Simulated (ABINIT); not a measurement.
# A GW chain in ABINIT: TlBr (Pm-3m), part 2 of 3

Wanted: ground state, empty states, screening and self-energy for TlBr (Pm-3m).

ABINIT 10.8.3; PBE and many-body steps on it, plane waves. Known limits of the many-body steps: not at the basis limit; screening head approximate; coarse k mesh.

So far. Step 2 (Ground state): The gap is indirect, with the least direct gap 0.40 eV higher.

### Step 3. Bands along the symmetry lines

Level of this step: DFT, PBE with spin-orbit coupling, plane waves, norm-conserving pseudopotentials (ABINIT).

Levels along a band path, at the cheap level, show where the edges lie and whether the meshes to come will hold them.

The input, run.abi:

```
acell 3*1.0 Angstrom
rprim 
  3.980000000000 0.000000000000 0.000000000000
  0.000000000000 3.980000000000 0.000000000000
  0.000000000000 0.000000000000 3.980000000000
ntypat 2
znucl 81 35
natom 2
typat 1 2
xred 
  0.000000000000 0.000000000000 0.000000000000
  0.500000000000 0.500000000000 0.500000000000
pp_dirpath "pseudos"
pseudos "Tl.upf, Br.upf"
ecut 34
nspinor 2
iscf -2
irdden 1
kptopt 0
nkpt 26
kpt 
  0.00000000 0.00000000 0.00000000
  0.00000000 0.12500000 0.00000000
  0.00000000 0.25000000 0.00000000
  0.00000000 0.37500000 0.00000000
  0.00000000 0.50000000 0.00000000
  0.12500000 0.50000000 0.00000000
  0.25000000 0.50000000 0.00000000
  0.37500000 0.50000000 0.00000000
  0.50000000 0.50000000 0.00000000
  0.37500000 0.37500000 0.00000000
  0.25000000 0.25000000 0.00000000
  0.12500000 0.12500000 0.00000000
  0.00000000 0.00000000 0.00000000
  0.12500000 0.12500000 0.12500000
  0.25000000 0.25000000 0.25000000
  0.37500000 0.37500000 0.37500000
  0.50000000 0.50000000 0.50000000
  0.37500000 0.50000000 0.37500000
  0.25000000 0.50000000 0.25000000
  0.12500000 0.50000000 0.12500000
  0.00000000 0.50000000 0.00000000
  0.50000000 0.50000000 0.50000000
  0.50000000 0.50000000 0.37500000
  0.50000000 0.50000000 0.25000000
  0.50000000 0.50000000 0.12500000
  0.50000000 0.50000000 0.00000000
istwfk *1
nband 54
nbdbuf 6
tolwfr 1e-08
nstep 40
prtwf 0
prtvol 0
indata_prefix "in"
outdata_prefix "out"
tmpdata_prefix "tmp"
```

Launch:

```bash
> OMP_NUM_THREADS=1 mpirun -n 8 abinit run.abi > log
```

Numbers of over 12 decimals in the logs are rounded to 6 here.

Log:

```text
.Version 10.8.3 of ABINIT. v10.8.2 released Aug 2026.

 Symmetries : space group Pm -3 m (#221); Bravais cP (primitive cubic)
[... echo of the input left out ...]
== DATASET  1 ==================================================================
-   mpi_nproc: 8, omp_nthreads: 1 (-1 if OMP is not activated)

--- !DatasetInfo
iteration_state: {dtset: 1, }
dimensions: {natom: 2, nkpt: 26, mband: 54, nsppol: 1, nspinor: 2, nspden: 1, mpw: 4068, }
cutoff_energies: {ecut:  34.0, pawecutdg:  -1.0, }
electrons: {nelect:   3.80000000E+01, charge:   0.00000000E+00, occopt:   1.00000000E+00, tsmear:   1.00000000E-02, }

 Real(R)+Recip(G) space primitive vectors, cartesian coordinates (Bohr,Bohr^-1):
 R(1)=  7.5211100  0.0000000  0.0000000  G(1)=  0.1329591  0.0000000  0.0000000
 R(2)=  0.0000000  7.5211100  0.0000000  G(2)=  0.0000000  0.1329591  0.0000000
 R(3)=  0.0000000  0.0000000  7.5211100  G(3)=  0.0000000  0.0000000  0.1329591
 Unit cell volume ucvol=  4.2544735E+02 bohr^3
 Angles (23,13,12)=  9.00000000E+01  9.00000000E+01  9.00000000E+01 degrees

 getcut: wavevector=  0.0000  0.0000  0.0000  ngfft=  40  40  40
         ecut(hartree)=     34.000   => boxcut(ratio)=   2.02616

--- Pseudopotential description ------------------------------------------------
- Tl Generated using ONCVPSP code by D. R. Hamann
- 81.00000  21.00000  180507                  znucl, zion, pspdat
12 -101130 2 -1 2130                          pspcod,pspxc,lmax,lloc,mmax
     nproj     2     4     4     0
     spin-orbit psp
        nprojso     4     4     0
  pspatm : epsatm=   25.89585144
         --- l  ekb(1:nproj) -->
             0    1.953713   16.513386
             1    7.636031    1.323770    0.007350    0.002786
             2    3.910244    0.556719    0.001370    0.000086
  spin-orbit 1    1.448340   -0.382073    0.091366   -0.016378
  spin-orbit 2    0.176669   -0.062355    0.016968   -0.000612
 pspatm: atomic psp has been read  and splines computed

- Br Generated using ONCVPSP code by D. R. Hamann
- 35.00000  17.00000  180506                  znucl, zion, pspdat
12 -101130 2 -1 1110                          pspcod,pspxc,lmax,lloc,mmax
     nproj     2     3     2     0
     spin-orbit psp
        nprojso     4     3     0
  pspatm : epsatm=   32.01374315
         --- l  ekb(1:nproj) -->
             0    0.885446    8.479379
             1    5.494348    0.996687    0.011796
             2   -9.088878   -4.053638
  spin-orbit 1    0.454428   -0.253788    0.061449   -0.000653
  spin-orbit 2    0.018228    0.011893   -0.000059
 pspatm: atomic psp has been read  and splines computed

--------------------------------------------------------------------------------

================================================================================
 prteigrs : about to open file out_EIG
 Non-SCF case, kpt    1 (  0.00000  0.00000  0.00000), residuals and eigenvalues=
[...]
Non-SCF case, kpt    2 (  0.00000  0.12500  0.00000), residuals and eigenvalues=
[...]
Non-SCF case, kpt    3 (  0.00000  0.25000  0.00000), residuals and eigenvalues=
[...]
Non-SCF case, kpt   25 (  0.50000  0.50000  0.12500), residuals and eigenvalues=
[...]
Non-SCF case, kpt   26 (  0.50000  0.50000  0.00000), residuals and eigenvalues=
[...]
--- !ResultsGS
iteration_state: {dtset: 1, }
comment   : Summary of ground state results
lattice_vectors:
- [  7.5211100,   0.0000000,   0.0000000, ]
- [  0.0000000,   7.5211100,   0.0000000, ]
- [  0.0000000,   0.0000000,   7.5211100, ]
lattice_lengths: [   7.52111,    7.52111,    7.52111, ]
lattice_angles: [ 90.000,  90.000,  90.000, ] # degrees, (23, 13, 12)
lattice_volume:   4.2544735E+02
convergence: {deltae:  0.000E+00, res2:  0.000E+00, residm:  9.994E-09, diffor:  0.000E+00, }
etotal    :  -3.27298106E+02
entropy   :   0.00000000E+00
fermie    :   1.42286540E-01
cartesian_stress_tensor: null
pressure_GPa: null
xred      :
- [  0.0000E+00,   0.0000E+00,   0.0000E+00, Tl]
- [  5.0000E-01,   5.0000E-01,   5.0000E-01, Br]
cartesian_forces: null
force_length_stats: {min: null, max: null, mean: null, }

 Integrated electronic density in atomic spheres:
 ------------------------------------------------
 Atom  Sphere_radius  Integrated_density
    1        2.00000         17.32134534
    2        2.00000         14.18948829
================================================================================

 ----iterations are completed or convergence reached----

 Mean square residual over all n,k,spin=   52.387E-10; max=  99.943E-10
 reduced coordinates (array xred) for    2 atoms
       0.000000000000      0.000000000000      0.000000000000
       0.500000000000      0.500000000000      0.500000000000

 cartesian coordinates (angstrom) at end:
    1      0.000000     0.000000     0.000000
    2      1.990000     1.990000     1.990000
 length scales=  1.889726125908  1.889726125908  1.889726125908 bohr
              =  1.000000000000  1.000000000000  1.000000000000 angstroms
 prteigrs : about to open file out_EIG
 Eigenvalues (hartree) for nkpt=  26  k points:
 kpt#   1, nband= 54, wtk=  1.00000, kpt=  0.0000  0.0000  0.0000 (reduced coord)
[...]
kpt#   2, nband= 54, wtk=  1.00000, kpt=  0.0000  0.1250  0.0000 (reduced coord)
[...]
kpt#   3, nband= 54, wtk=  1.00000, kpt=  0.0000  0.2500  0.0000 (reduced coord)
[...]
kpt#  25, nband= 54, wtk=  1.00000, kpt=  0.5000  0.5000  0.1250 (reduced coord)
[...]
0.54501    0.54501    0.58137    0.58137    0.68099    0.68188
 kpt#  26, nband= 54, wtk=  1.00000, kpt=  0.5000  0.5000  0.0000 (reduced coord)
[...]
0.03016    0.03016    0.03323    0.03323    0.11403    0.11403    0.29612    0.29612
   0.32978    0.32978    0.41460    0.41460    0.42401    0.42401    0.52029    0.52029
   0.52795    0.52795    0.52911    0.52911    0.66710    0.66921

== END DATASET(S) ==============================================================
================================================================================

 -outvars: echo values of variables after computation  --------
            nband          54
             nkpt          26
          spgroup         221
 [... the other variables as echoed above ...]

 Calculation completed.
```

The job ended after 61 s (8 MPI ranks of AMD EPYC 7R43, shared host; peak memory 0.76 GiB).

Numbers from this step:

- gap: 1.240 eV
- k of the valence top: 0, 0.5, 0
- k of the conduction bottom: 0.5, 0.5, 0.5
- least direct gap: 1.642 eV

The gap is 1.240 eV, as in the run before at this level.

Electronic bands along the path, in eV, zero at the top of the highest filled band:

```csv
point,band 35,band 36,band 37,band 38,band 39,band 40,band 41,band 42
Γ,-1.18,-1.18,-1.18,-1.18,5.63,5.63,6.99,6.99
X,-0.68,-0.68,0.00,0.00,1.64,1.64,5.14,5.14
M,-2.97,-2.97,-0.77,-0.77,4.19,4.19,5.10,5.10
Γ,-1.18,-1.18,-1.18,-1.18,5.63,5.63,6.99,6.99
R,-1.85,-1.85,-1.85,-1.85,1.24,1.24,2.43,2.43
X,-0.68,-0.68,0.00,0.00,1.64,1.64,5.14,5.14
jump to R,-1.85,-1.85,-1.85,-1.85,1.24,1.24,2.43,2.43
M,-2.97,-2.97,-0.77,-0.77,4.19,4.19,5.10,5.10
```

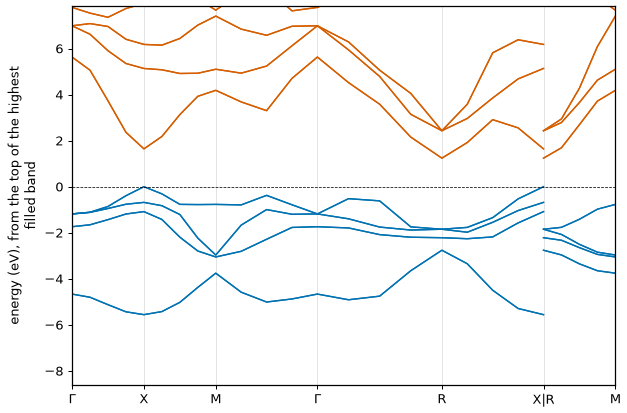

Electronic bands along the path; lines of filled and empty bands in two colours.

### Step 4. Empty states on the mesh, 4×4×4 mesh, 164 bands

The sums over transitions need many empty states on a uniform mesh; this step solves for them.

The input, run.abi:

```
acell 3*1.0 Angstrom
rprim 
  3.980000000000 0.000000000000 0.000000000000
  0.000000000000 3.980000000000 0.000000000000
  0.000000000000 0.000000000000 3.980000000000
ntypat 2
znucl 81 35
natom 2
typat 1 2
xred 
  0.000000000000 0.000000000000 0.000000000000
  0.500000000000 0.500000000000 0.500000000000
pp_dirpath "pseudos"
pseudos "Tl.upf, Br.upf"
ecut 34
nspinor 2
ngkpt 4 4 4
nshiftk 1
shiftk 0 0 0
kptopt 1
chksymbreak 0
iscf -2
irdden 1
istwfk *1
nband 164
nbdbuf 14
tolwfr 1e-09
nstep 60
prtvol 0
indata_prefix "in"
outdata_prefix "out"
tmpdata_prefix "tmp"
```

Log:

```text
.Version 10.8.3 of ABINIT. v10.8.2 released Aug 2026.

 Symmetries : space group Pm -3 m (#221); Bravais cP (primitive cubic)
[... echo of the input left out ...]
== DATASET  1 ==================================================================
-   mpi_nproc: 8, omp_nthreads: 1 (-1 if OMP is not activated)
-    --> not optimal distribution: autoparal keyword recommended in input file <--

--- !DatasetInfo
iteration_state: {dtset: 1, }
dimensions: {natom: 2, nkpt: 10, mband: 164, nsppol: 1, nspinor: 2, nspden: 1, mpw: 4068, }
cutoff_energies: {ecut:  34.0, pawecutdg:  -1.0, }
electrons: {nelect:   3.80000000E+01, charge:   0.00000000E+00, occopt:   1.00000000E+00, tsmear:   1.00000000E-02, }

 Real(R)+Recip(G) space primitive vectors, cartesian coordinates (Bohr,Bohr^-1):
 R(1)=  7.5211100  0.0000000  0.0000000  G(1)=  0.1329591  0.0000000  0.0000000
 R(2)=  0.0000000  7.5211100  0.0000000  G(2)=  0.0000000  0.1329591  0.0000000
 R(3)=  0.0000000  0.0000000  7.5211100  G(3)=  0.0000000  0.0000000  0.1329591
 Unit cell volume ucvol=  4.2544735E+02 bohr^3
 Angles (23,13,12)=  9.00000000E+01  9.00000000E+01  9.00000000E+01 degrees

 getcut: wavevector=  0.0000  0.0000  0.0000  ngfft=  40  40  40
         ecut(hartree)=     34.000   => boxcut(ratio)=   2.02616

--- Pseudopotential description ------------------------------------------------
- Tl Generated using ONCVPSP code by D. R. Hamann
- 81.00000  21.00000  180507                  znucl, zion, pspdat
12 -101130 2 -1 2130                          pspcod,pspxc,lmax,lloc,mmax
     nproj     2     4     4     0
     spin-orbit psp
        nprojso     4     4     0
  pspatm : epsatm=   25.89585144
         --- l  ekb(1:nproj) -->
             0    1.953713   16.513386
             1    7.636031    1.323770    0.007350    0.002786
             2    3.910244    0.556719    0.001370    0.000086
  spin-orbit 1    1.448340   -0.382073    0.091366   -0.016378
  spin-orbit 2    0.176669   -0.062355    0.016968   -0.000612
 pspatm: atomic psp has been read  and splines computed

- Br Generated using ONCVPSP code by D. R. Hamann
- 35.00000  17.00000  180506                  znucl, zion, pspdat
12 -101130 2 -1 1110                          pspcod,pspxc,lmax,lloc,mmax
     nproj     2     3     2     0
     spin-orbit psp
        nprojso     4     3     0
  pspatm : epsatm=   32.01374315
         --- l  ekb(1:nproj) -->
             0    0.885446    8.479379
             1    5.494348    0.996687    0.011796
             2   -9.088878   -4.053638
  spin-orbit 1    0.454428   -0.253788    0.061449   -0.000653
  spin-orbit 2    0.018228    0.011893   -0.000059
 pspatm: atomic psp has been read  and splines computed

--------------------------------------------------------------------------------

================================================================================
 prteigrs : about to open file out_EIG
 Non-SCF case, kpt    1 (  0.00000  0.00000  0.00000), residuals and eigenvalues=
  3.33E-10  5.69E-10  3.82E-10  7.17E-10  2.38E-10  3.36E-10  4.41E-10  7.57E-10
  7.14E-11  3.68E-10  4.02E-10  6.82E-10  5.27E-11  9.08E-11  9.36E-11  1.27E-10
  4.66E-11  6.90E-11  1.48E-10  2.46E-10  2.66E-10  2.89E-10  4.69E-10  9.79E-10
[...]
1.59E-05  1.64E-05  3.07E-06  1.06E-05
 -4.4552E+00 -4.4552E+00 -2.9942E+00 -2.9942E+00 -2.2515E+00 -2.2515E+00
 -2.2515E+00 -2.2515E+00 -2.0687E+00 -2.0687E+00 -2.0687E+00 -2.0687E+00
 -2.0288E+00 -2.0288E+00 -2.0288E+00 -2.0288E+00 -2.0288E+00 -2.0288E+00
[...]
1.8433E+00  1.8433E+00  1.8774E+00  1.8774E+00  1.8774E+00  1.8774E+00
  2.0046E+00  2.0052E+00  2.0059E+00  2.0063E+00  2.0086E+00  2.0097E+00
  2.0100E+00  2.0100E+00
 prteigrs : prtvol=0 or 1, do not print more k-points.

--- !ResultsGS
iteration_state: {dtset: 1, }
comment   : Summary of ground state results
lattice_vectors:
- [  7.5211100,   0.0000000,   0.0000000, ]
- [  0.0000000,   7.5211100,   0.0000000, ]
- [  0.0000000,   0.0000000,   7.5211100, ]
lattice_lengths: [   7.52111,    7.52111,    7.52111, ]
lattice_angles: [ 90.000,  90.000,  90.000, ] # degrees, (23, 13, 12)
lattice_volume:   4.2544735E+02
convergence: {deltae:  0.000E+00, res2:  0.000E+00, residm:  9.990E-10, diffor:  0.000E+00, }
etotal    :  -3.27298106E+02
entropy   :   0.00000000E+00
fermie    :   1.42286540E-01
cartesian_stress_tensor: null
pressure_GPa: null
xred      :
- [  0.0000E+00,   0.0000E+00,   0.0000E+00, Tl]
- [  5.0000E-01,   5.0000E-01,   5.0000E-01, Br]
cartesian_forces: null
force_length_stats: {min: null, max: null, mean: null, }

 Integrated electronic density in atomic spheres:
 ------------------------------------------------
 Atom  Sphere_radius  Integrated_density
    1        2.00000         17.32134534
    2        2.00000         14.18948829
================================================================================

 ----iterations are completed or convergence reached----

 Mean square residual over all n,k,spin=   44.951E-11; max=  99.902E-11
 reduced coordinates (array xred) for    2 atoms
       0.000000000000      0.000000000000      0.000000000000
       0.500000000000      0.500000000000      0.500000000000

 cartesian coordinates (angstrom) at end:
    1      0.000000     0.000000     0.000000
    2      1.990000     1.990000     1.990000
 length scales=  1.889726125908  1.889726125908  1.889726125908 bohr
              =  1.000000000000  1.000000000000  1.000000000000 angstroms
 prteigrs : about to open file out_EIG
 Eigenvalues (hartree) for nkpt=  10  k points:
 kpt#   1, nband=164, wtk=  0.01563, kpt=  0.0000  0.0000  0.0000 (reduced coord)
[...]
1.80997    1.80997    1.83137    1.83137    1.83674    1.83674    1.84327    1.84327
   1.87740    1.87740    1.87740    1.87740    2.00456    2.00515    2.00595    2.00634
   2.00858    2.00965    2.01002    2.01003
 prteigrs : prtvol=0 or 1, do not print more k-points.

== END DATASET(S) ==============================================================
================================================================================

 -outvars: echo values of variables after computation  --------
            nband         164
             nkpt          10
          spgroup         221
 [... the other variables as echoed above ...]

 Calculation completed.
```

Elapsed: 2.7 min, on 8 MPI ranks; peak memory 0.85 GiB; 22 min of CPU time.

This step gave:

```yaml
gap: 1.240 eV
k_of_the_valence_top: 0.5, 0, 0
k_of_the_conduction_bottom: 0.5, 0.5, 0.5
least_direct_gap: 1.642 eV
k_points_computed: 10
lowest_point_of_the_top_converged_band_above_the_valence_top: 46.11 eV
```

On this mesh the gap is 1.240 eV.

### Step 5. Screening, 4×4×4 mesh, 150 bands, screening to 119.7 eV

The RPA dielectric matrix is built and inverted for each q.

This step: RPA screening on PBE with spin-orbit coupling, plane waves, norm-conserving pseudopotentials.

Changes to run.abi since step 4:

```diff
@@ -21,10 +21,11 @@
 chksymbreak 0
-iscf -2
-irdden 1
 istwfk *1
-nband 164
-nbdbuf 14
-tolwfr 1e-09
-nstep 60
-prtvol 0
+occopt 1
+irdwfk 1
+optdriver 3
+nband 150
+ecuteps 4.4
+inclvkb 0
+awtr 1
+symchi 1
 indata_prefix "in"
```

Log:

```text
.Version 10.8.3 of ABINIT. v10.8.2 released Aug 2026.

 Symmetries : space group Pm -3 m (#221); Bravais cP (primitive cubic)
[... echo of the input left out ...]
== DATASET  1 ==================================================================
-   mpi_nproc: 8, omp_nthreads: 1 (-1 if OMP is not activated)

--- !DatasetInfo
iteration_state: {dtset: 1, }
dimensions: {natom: 2, nkpt: 10, mband: 150, nsppol: 1, nspinor: 2, nspden: 1, mpw: 4068, }
cutoff_energies: {ecut:  34.0, pawecutdg:  -1.0, }
electrons: {nelect:   3.80000000E+01, charge:   0.00000000E+00, occopt:   1.00000000E+00, tsmear:   1.00000000E-02, }

 SCREENING: Calculation of the susceptibility and dielectric matrices

 Based on a program developped by R.W. Godby, V. Olevano, G. Onida, and L. Reining.
 Incorporated in ABINIT by V. Olevano, G.-M. Rignanese, and M. Torrent.
.Using double precision arithmetic ; gwpc =  8

[... cell and pseudopotentials left out ...]
--------------------------------------------------------------------------------

 ==== K-mesh for the wavefunctions ====
 Number of points in the irreducible wedge :    10
[... list of points left out ...]
 Together with 48 symmetry operations and time-reversal symmetry
 yields    64 points in the full Brillouin Zone.

 ==== Q-mesh for the screening function ====
 Number of points in the irreducible wedge :    10
[... list of points left out ...]
 Together with 48 symmetry operations and time-reversal symmetry
 yields    64 points in the full Brillouin Zone.

 setmesh: FFT mesh size selected  =    27x   27x   27
          total number of points  =        19683

 vcoul_init : cutoff-mode = AUXILIARY_FUNCTION
 q-points for optical limit:   1
     1)      0.000010    0.000020    0.000030

- screening: taking advantage of time-reversal symmetry
- Maximum band index for partially occupied states nbvw = 38
- Remaining bands to be divided among processors   nbcw = 112
- Number of bands treated by each node ~14

 Number of electrons calculated from density =   38.0000; Expected =   38.0000
 average of density, n =  0.089318
 r_s =    1.3878
 omega_plasma =   28.8287 [eV]

 calculating chi0 at frequencies [eV] :
  1    0.000000E+00    0.000000E+00
  2    0.000000E+00    2.882866E+01

--------------------------------------------------------------------------------
  q-point number  1        q = ( 0.000000, 0.000000, 0.000000) [r.l.u.]
--------------------------------------------------------------------------------
[... chi0 elements left out ...]
 For q-point:  0.000010 0.000020 0.000030
  dielectric constant =   6.9807
  dielectric constant without local fields =   8.0284

  Average fulfillment of the sum rule on Im[epsilon] for q-point    1 :     48.32  [%]
[... wings left out ...]
  q-point number  2        q = ( 0.250000, 0.000000, 0.000000) [r.l.u.]
--------------------------------------------------------------------------------
[... chi0 elements left out ...]
  Average fulfillment of the sum rule on Im[epsilon] for q-point    2 :     65.68  [%]

 [... 8 further q-points ...]
```

Wall time 2.6 min (8 MPI ranks); peak memory 3.7 GiB.

Numbers from this step:

* ε∞ with local fields, on this mesh, along the program's q direction: 6.981
* the same without local fields: 8.028
* plasma frequency: 28.83 eV
* plane waves in the screening matrix: 179

Local fields lower ε∞ by 13 %. On a Γ-centred mesh this coarse the value itself is usually too large, while a short band sum pulls it down.

(Continued in part 3 of 3.)

[Paths, hosts, dates, memory and timing lines, banners, echoed tables and standing remarks are left out of the program output.]

[Logs are printed without paths, hosts, clocks, repeated set-up lines and the standing remarks that a program may print on its own settings, such as how far it seeks lower states.]

[Runs of the session that timed out or met a known fault of the program may be left out.]

[Hosts, paths, dates, database ids (printed as entryN), source tags and the programs' standing remarks are cut or masked in the printed files.]

[G0W0 gaps are taken among the corrected bands and points alone; a level outside them can change the order at an edge.]

[Where the unnamed code stands beside ABINIT at settings called matched, ABINIT's density can come from a denser mesh and the files from another edition; pairs whose starting gaps differed by over 0.03 eV were left out, so agreement reads better than it is.]
